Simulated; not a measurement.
Structure data:

```xyz
5
Lattice="3.9405 0.0000 0.0000 -1.9702 3.4125 0.0000 0.0000 0.0000 6.1873" Properties=species:S:1:pos:R:3 pbc="T T T"
La    1.9702    1.1375    4.6568
La    0.0000    2.2750    1.5306
O     1.9702    1.1375    2.1946
O     0.0000    2.2750    3.9927
O     0.0000    0.0000    0.0000
```

> Before looking at a picture, describe the arrangement of atoms.

The formula is La2O3. The symmetry is that of P-3m1 (No. 164), on a primitive hexagonal lattice. Cell content 2 La, 3 O; Z = 1. Each La has seven O at 2.37 to 2.74 Å. O takes two kinds of site: 2d with four La in a tetrahedral arrangement at 2.37 to 2.46 Å; 1a with six La in an octahedral arrangement at 2.74 Å. The bonds build a three-dimensional framework.

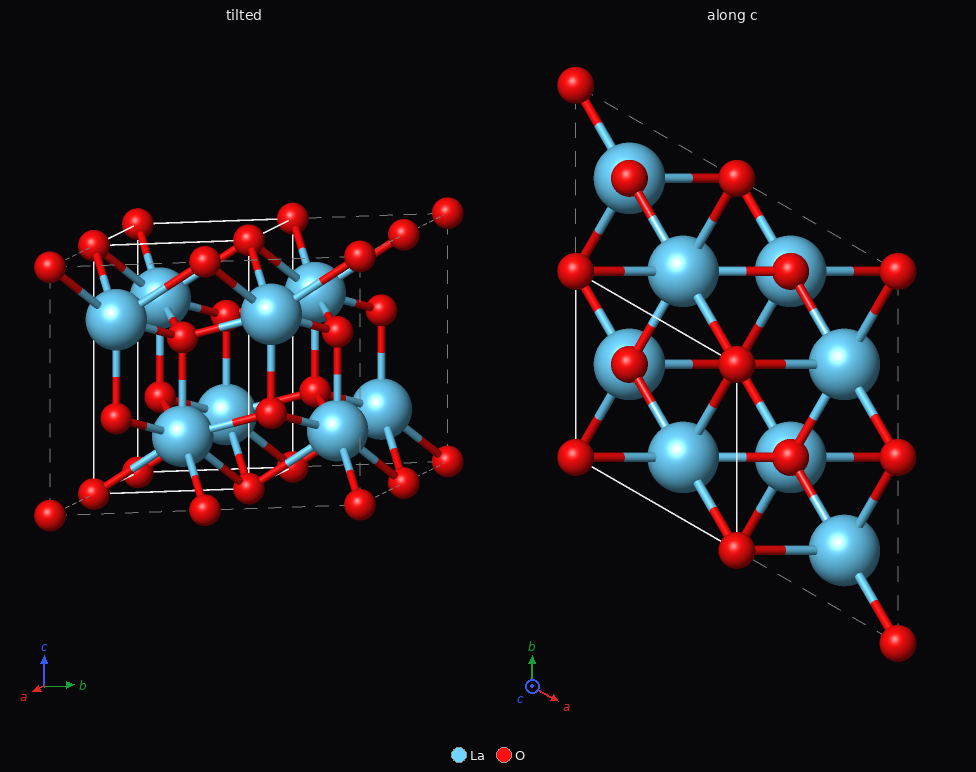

The crystal in a ball-and-stick representation, seen slightly off an axis and along the c axis. A 2×2×1 array of cells is drawn; the conventional unit cell has the solid edges.

The structure was taken from a structure based on an entry of the Materials Project. The picture shows the end point of a geometry optimisation with DFT PBE, scalar-relativistic, plane waves, PAW.

A run of the PBE cell relaxation behind this (5 atoms in its input) took 24 s of wall time on 4 threads of Intel Xeon at 2.5 GHz (Skylake/Cascade Lake), with a peak memory of 0.46 GiB. Launch command: `dft run input.yaml --threads 4 --pin off --max-ram 8192MiB --backend cpu --events-out ev --progress --plain --runs-dir out`. The host was shared with other jobs. The program was a development build.
